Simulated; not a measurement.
# Charge state −3 of V_Al in AlN (P6_3mc), part 2 of 2

One charge state (−3) of a vacancy in AlN (P6_3mc), run in a cell of 72 host atoms with 1 Al taken out.

Plane-wave PAW DFT, r2SCAN; relaxation and single points of a defect supercell at fixed charge in a uniform background.

So far: Set-up; Relaxation, r2SCAN.

## Step 2: Relaxation, r2SCAN (continued)

Level of this step: plane-wave PAW DFT, r2SCAN; relaxation of all atoms of a defect supercell at fixed charge in a uniform background; PAW set soft_1.

Step by step:

```csv
step,energy less that of the first step (eV),largest force component (eV/Å)
1,0.0000,3.7951
2,-3.5784,1.6258
3,-4.6434,0.2260
4,-4.6549,0.1140
5,-4.6545,0.0778
6,-4.6570,0.0378
7,-4.6574,0.0111
```

Relaxation step 5 was tried and not accepted.

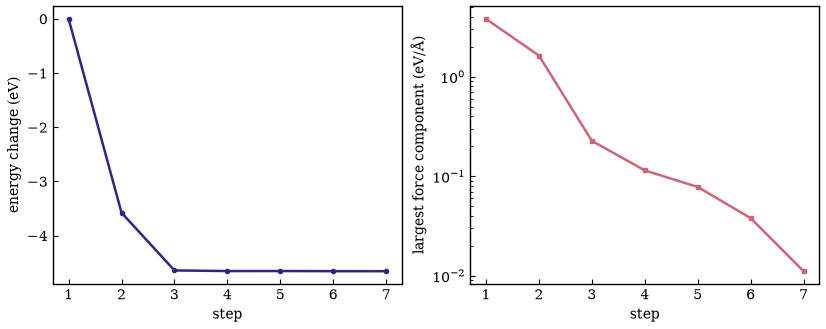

Energy and largest force along the relaxation.

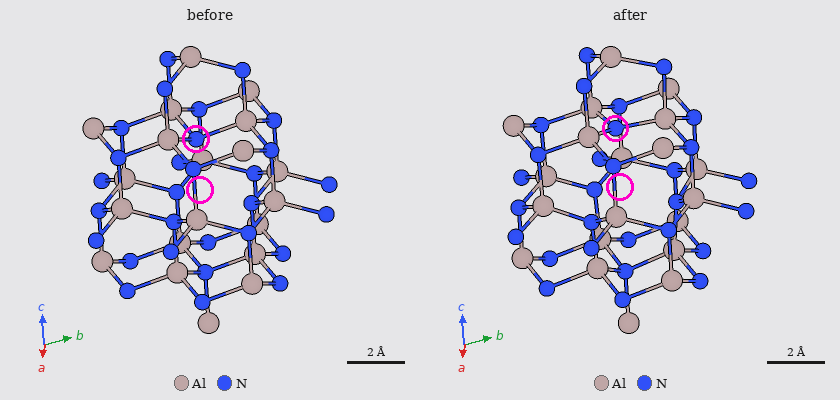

Before and after: the atoms that start within 5 Å of the centre. N39, which moves most, is ringed if it is among them. A ring with no atom in it marks the empty centre.

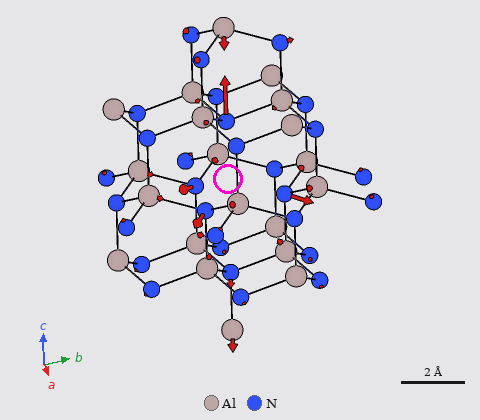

Displacements in the relaxation from the typed sites near the centre, exaggerated, the mean shift taken out; the longest in the cell stands for 0.30 Å. A ring marks the centre wherever it is empty.

The atoms that moved most (Å, from the sites as typed, ahead of the random displacement, the mean shift of all atoms taken out):

```csv
atom,dx,dy,dz,length
N39,0.002,-0.001,0.300,0.300
N42,-0.001,0.169,-0.065,0.181
N11,-0.147,-0.083,-0.065,0.180
N34,0.138,-0.079,-0.064,0.171
Al37,0.000,0.000,-0.109,0.109
N35,0.003,-0.002,-0.071,0.071
N46,-0.002,0.052,0.011,0.053
Al40,0.000,-0.027,0.046,0.053
```

The largest force component ends at 0.0111 eV/Å, within the tolerance of 0.02 eV/Å. The energy fell by 4.66 eV, counted from the randomly displaced start.

Neighbours of the ideal centre at the end:

```csv
atom,distance (Å)
N34,2.051
N42,2.066
N11,2.073
N39,2.207
Al33,3.006
Al40,3.009
Al9,3.014
Al36,3.036
Al44,3.039
Al13,3.044
Al57,3.053
Al65,3.057
Al26,3.058
Al41,3.065
Al2,3.066
Al10,3.070
```

## Step 3: Single point

Defect states can disperse in a cell of this size, so the energy is taken again at a 2×2×2 shifted mesh, on the relaxed structure. This run also reports how far each state near the gap is spread.

The sampling is now a 2×2×2 shifted mesh.

The input, qm3.point/input.yaml:

```yaml
crystal:
  checkpoint: "../qm3.relax.run"
  host: checkpoint
total_charge: -3
basis:
  ecutwfc: 500
  xc_grid: 2
hamiltonian:
  xc: r2scan
  pseudopotentials: { kind: paw, paw: { folder: soft_1 } }
kpoints:
  mp_grid: { grid: [2, 2, 2], shift: [0.5, 0.5, 0.5] }
scf:
  occupations: { method: fermi_dirac, width: 0.01 }
  max_iter: 100
output:
  forces: true
  eigenvalues: true
  charged_corrections:
    epsilon: [4.49, 4.49, 4.72]
    static_epsilon: [8.15, 8.15, 9.65]
    defect_position: [0.444444, 0.555556, 0.499602]
  eigenstates: { localisation: true }
  populations: true
  band_densities: [{ bands: [v1, v1] }, { bands: [c1, c1] }]
  write_density: true
  write_potential: true
  volumetric_format: npy
checkpoint:
  read: "../qm3.relax.run"
  write: "../qm3.point.run"
  compress: false
  write_wavefunctions: false
  write_every: 100000
```

The run is started by

```bash
> dft run input.yaml --threads 4 --pin off --max-ram 15073MiB --backend cpu --events-out ev --progress --plain --runs-dir out
```

Numbers of over 12 decimals in the logs are rounded to 6 here.

The log of the run:

```text
[...]
crystal.checkpoint: the structure is that of <dir>, a `relax` run, at its step 7: its result, under r2scan at a charge of -3 e; 71 atoms read, 0 with a starting moment; crystal.structure_sha256 for this input is
[...]
Crystal: 71 atoms, lattice volume = 748.907 Å³
Basis set: ecut = 500 eV, 18913 PW (Γ), exchange–correlation on 144×144×150 points (8 copies of the dense FFT grid, shifted against one another)
Bands: 215, of which v1, the nominal top of the filled ones, is band 144 counted from 1 (143 counted from 0)
Symmetry: 1 space group operations
[...]
k-points: 4 of 8 (time reversal used)
[...]
Stability of the state it starts from, as read at its close in the unpolarized treatment: not read negative (Ritz values of 1 − χ₀K, real part plus size of imaginary part, from 0.98 to 1.5, by its mixing steps under no symmetry)
[...]
SCF iter   6: F=-32851.687620 eV  HF=-32851.687620 eV  |F-HF|=1.49e-8  |Δ(HF+E_count)|=   3.29e-7  Δρ=2.89e-6  dr2=5.07e-8  dr2_τ=5.94e-9  ethr=3.47e-11  ⟨swp⟩=12.0  Hψ=6177  notcnv=0
SCF 1 converged in 6 iterations: F = -32851.687620 eV  dr2 = 5.07e-8
[...]
SCF converged after 6 iterations
Free energy (F): -32851.687620 eV
[...]
Internal energy: -32851.687620 eV  (E = F + TS)
E sigma→0 (E₀):  -32851.687620 eV
Fermi energy:    10.163487 eV
[...]
--- Forces (eV/Å), atoms counted from 1 ---
  atom   1  Al     0.01824880    -0.01835032    -0.03005245
  atom   2  Al    -0.02607865     0.01510285    -0.02113445
  [... 6 atoms left out ...]
  atom   9  Al     0.01055550    -0.03077545    -0.01581936
  [... 1 atom left out ...]
  atom  11  N     -0.00974090    -0.02241680    -0.01192486
  [... 1 atom left out ...]
  atom  13  Al     0.02877795    -0.00806283    -0.01222318
  [... 19 atoms left out ...]
  atom  33  Al     0.02552074    -0.01729261    -0.01653291
  atom  34  N      0.07705404    -0.04883374     0.01444860
  [... 1 atom left out ...]
  atom  36  Al     0.02583223    -0.01836845    -0.01505277
  [... 2 atoms left out ...]
  atom  39  N     -0.04407112     0.03470178     0.08138750
  atom  40  Al     0.02950301     0.00187637    -0.01706509
  [... 1 atom left out ...]
  atom  42  N      0.01232689     0.01329666    -0.01245571
  [... 1 atom left out ...]
  atom  44  Al     0.01726845    -0.02714851    -0.01109962
  [... 27 atoms left out ...]
  max |Σ_I F_I| component: 5.17e-2 eV/Å
[...]
F Makov-Payne    = n/a  (the rows are of the electrons' constant alone; dft place-levels tells what screens the charge)
[...]
--- Band table (eV) ---
[...]
[... further k-points left out ...]
--- Löwdin populations: 71 sites ---
  site symbol       q [e]
     0     Al      1.8932
     1     Al      1.8916
  [... 6 atoms left out ...]
     8     Al      1.8977
  [... 1 atom left out ...]
    10      N      6.1164
  [... 1 atom left out ...]
    12     Al      1.8801
  [... 19 atoms left out ...]
    32     Al      1.8983
    33      N      6.1148
  [... 1 atom left out ...]
    35     Al      1.8802
  [... 2 atoms left out ...]
    38      N      6.1216
    39     Al      1.8977
  [... 1 atom left out ...]
    41      N      6.1166
  [... 1 atom left out ...]
    43     Al      1.8801
  [... 27 atoms left out ...]
  spilling = 0.008930 (of n_electrons = 288.000000)
--- Band densities, each state counted as filled ---
  window                                       electrons  max residual (eV)  cut levels
  bands: [v1, v1]                               2.000000             2.4e-9           0
  bands: [c1, c1]                               2.000000             1.4e-4           0
```

It took 66 s on 4 threads of Arm Neoverse V2, shared host; peak memory 3.8 GiB; 4.1 min of CPU time.

The column dr2 measures how far the density is from self-consistency, as an energy; F and HF (Harris–Foulkes) agree once it is small.

Under r2SCAN at a 2×2×2 shifted mesh the largest force component on this structure is 0.08 eV/Å.

From eigenstates.tsv, first k-point; energies on the run's zero. The participation number counts the atoms that a state is spread over, of 71; bands count from 0.

```csv
spin,band,energy (eV),occupation,participation,largest share on,share
both,138,6.451,2.00,15.8,N42,0.15
both,139,6.483,2.00,21.8,N11,0.12
both,140,7.024,2.00,9.7,N39,0.19
both,141,7.619,2.00,6.6,N11,0.25
both,142,7.882,2.00,6.0,N39,0.32
both,143,8.091,2.00,4.7,N34,0.39
both,144,12.536,0.00,59.1,Al22,0.04
both,145,12.614,0.00,60.4,Al45,0.03
both,146,12.739,0.00,61.8,N62,0.03
both,147,12.797,0.00,60.5,Al22,0.03
both,148,12.896,0.00,58.5,Al29,0.03
```

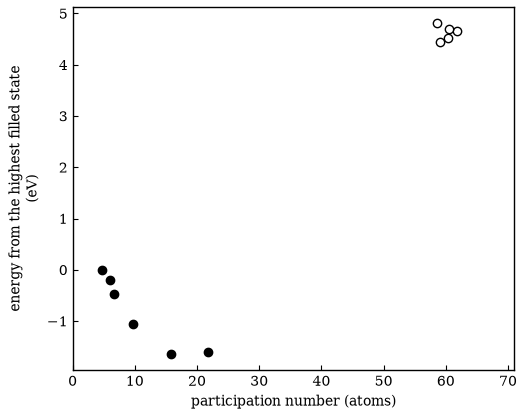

States next to the filling edge at the first k-point: energy against spread. Filled marks are occupied, open marks empty.

Under r2SCAN at the first k-point of a 2×2×2 shifted mesh, the highest filled state is spread over 5 of 71 atoms, and the lowest empty one, 4.45 eV above it, is spread over 59 of 71 atoms.

Löwdin populations of the atoms near the centre, and their excess over far atoms of the same element, which can also hold differences between inequivalent host sites (the log counts sites from 0):

```csv
atom,distance from the centre (Å),electrons,excess
N34,2.05,6.115,0.026
N42,2.07,6.117,0.028
N11,2.07,6.116,0.028
N39,2.21,6.122,0.033
Al33,3.01,1.898,0.010
Al40,3.01,1.898,0.009
Al9,3.01,1.898,0.009
Al36,3.04,1.880,-0.008
```

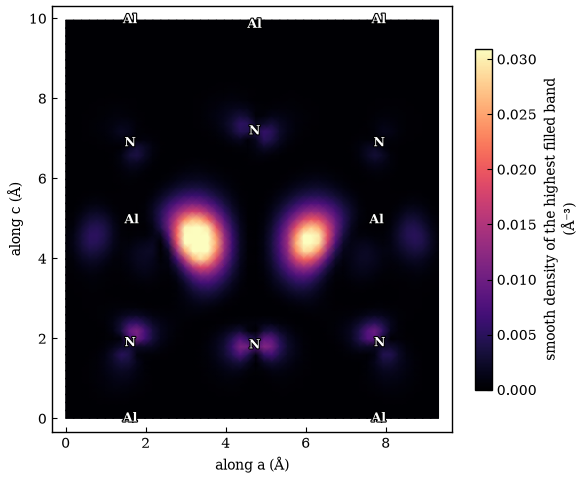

Smooth density of the highest filled band in the ac plane at fractional y = 0.556, through the centre, with atoms of Al and N within 0.45 Å of it.

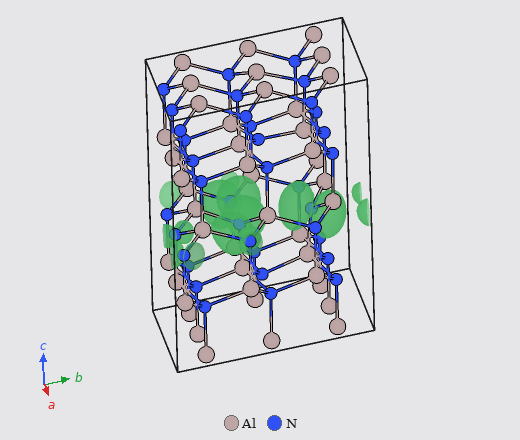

Surface of smooth density of the highest filled band = 0.024 Å⁻³, which holds about 70 % of the integral of its size.

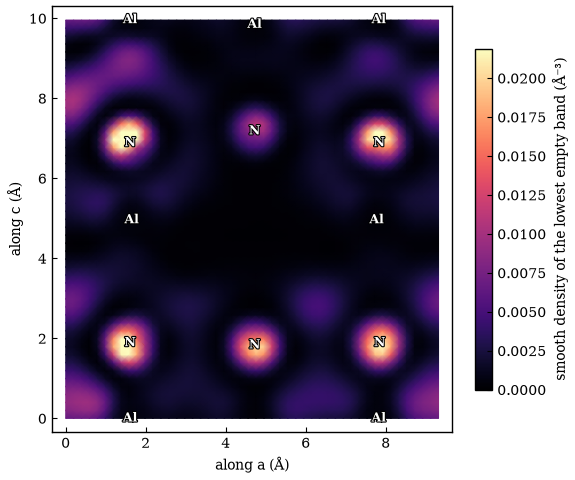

Smooth density of the lowest empty band in the ac plane at fractional y = 0.556, through the centre, with atoms of Al and N within 0.45 Å of it.

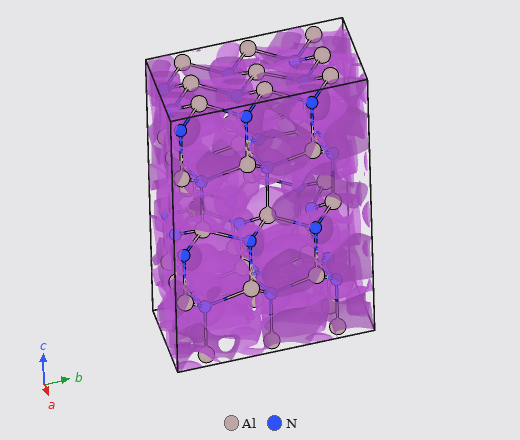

Surface of smooth density of the lowest empty band = 0.0025 Å⁻³, which holds about 70 % of the integral of its size.

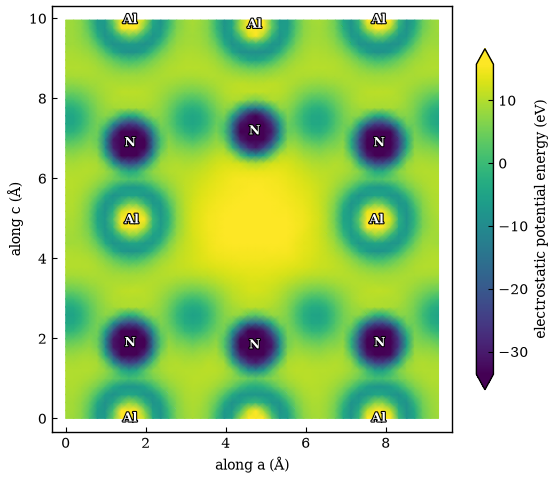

Electrostatic potential energy in the ac plane at fractional y = 0.556, through the centre, with atoms of Al and N within 0.45 Å of it. With pseudopotentials it is smooth inside the atoms' cores, unlike the true potential.

From the caveats of place-levels on the r2SCAN run of this state at a 2×2×2 shifted mesh, each cut to its opening words:

- charge −3: it parts from the run that its charge is read beside by 3 carriers, of which the mean alone is read, by its potential at epsilon [4.49, 4.49, 4.72], taken for [...]
- charge −3: its alignment with the host at atomic sites is doubtful: the mean over the far sites moves by +0.0579 eV from their farther parts to their nearer, more than [...]

## Step 4: Summary of results

```
charge                                                                 : −3
total moment                                                           : none, the run has no spin polarisation
energy gained in the first finished relaxation of this state as set up : 4.66 eV, from the randomly displaced start
largest displacement from the ideal sites                              : 0.30 Å
atoms nearest to the centre                                            : N 2.05, N 2.07, N 2.07, N 2.21, Al 3.01, Al 3.01, Al 3.01, Al 3.04, Al 3.04, Al 3.04, Al 3.05, Al 3.06, Al 3.06, Al 3.07 Å
correction by place-levels, image charge and alignment (r2SCAN)        : 3.05 eV
highest filled state at the first k-point                              : spread over 5 of 71 atoms
lowest empty state at the first k-point                                : 4.45 eV above it, spread over 59 of 71 atoms
```

What this shows: At charge −3 the cell relaxes by 4.66 eV from its start (a figure that depends in part on that start) in its first finished relaxation; after the last one (r2SCAN) atoms stand up to 0.30 Å from the ideal sites; at the first k-point the highest filled state is spread over 5 of 71 atoms and the lowest empty one lies 4.45 eV above it. place-levels (r2SCAN) holds charge −3 at 0 μB, and puts (−2/−3) at 2.65 eV above the valence top, with a gap of 4.88 eV. The energy fell by 4.657 eV from the randomly displaced start; against the sites as typed, N39 ends farthest off, by 0.30 Å, once the mean shift is taken out. Against a neutral run at the same places, place-levels reads the difference in charge as narrow (1.31 Å where it is widest against the cell, wide from 1.40 Å); the carrier so read can be that of either run. Keep in mind: r2SCAN makes the gap too small and tends to spread out bound carriers.

[Logs are printed without paths, hosts, clocks, repeated set-up lines and the standing remarks that a program may print on its own settings, such as how far it seeks lower states.]

[Hosts, paths, dates, database ids (printed as entryN), source tags and the programs' standing remarks are cut or masked in the printed files.]

[A defect's name tells the site on which it was built; relaxed atoms can leave that site.]

[For some hosts the program warned that the k-mesh of the response run may be too coarse for force constants and the static dielectric constant; such warnings are not shown here.]
